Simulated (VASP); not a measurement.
# Where the states of LaScSi lie

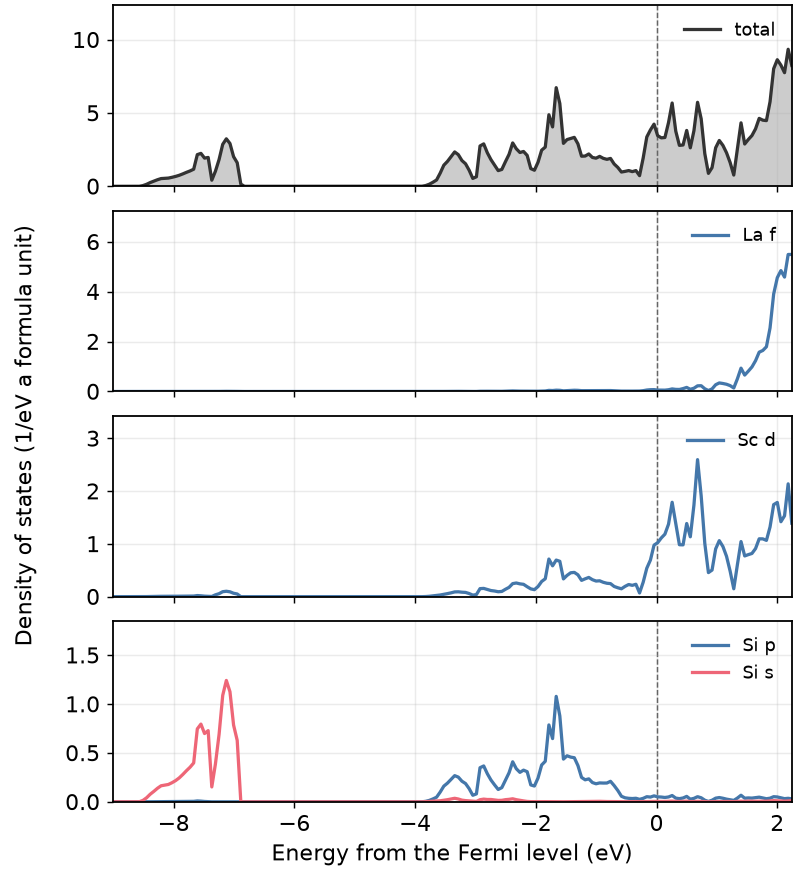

LaScSi, tetragonal, space group I4/mmm (No. 139), with a = 4.359 Å and c = 16.116 Å. Calculated in VASP with the r²SCAN functional (7 × 7 × 7 k-points). The cell was relaxed with r²SCAN. Zero is the Fermi level.

The density of states at the Fermi level is 3.6 per eV and formula unit. By $\gamma = \pi^2 k_B^2 N(E_F)/3$ this means an electronic heat capacity of 8.5 mJ/(mol K²) times the temperature, before electron–phonon coupling raises it. From about −3.8 eV up to zero the filled states follow one another without a break and hold 8 electrons a formula unit. The next group, from −8.5 to −6.9 eV, holds 2 electrons. The run's other 16 electrons a formula unit lie deeper. The curves by orbital count only what lies inside spheres round the atoms. r²SCAN puts the empty La 4f states 2 to 3 eV too low.

Cost of the run (VASP, SCF and DOS, r2SCAN, LaScSi, 6 atoms, k-mesh 7×7×7, cutoff 400 eV): 82 s of wall time on 4 MPI ranks of Intel Xeon 6975P-C (Granite Rapids), shared host.
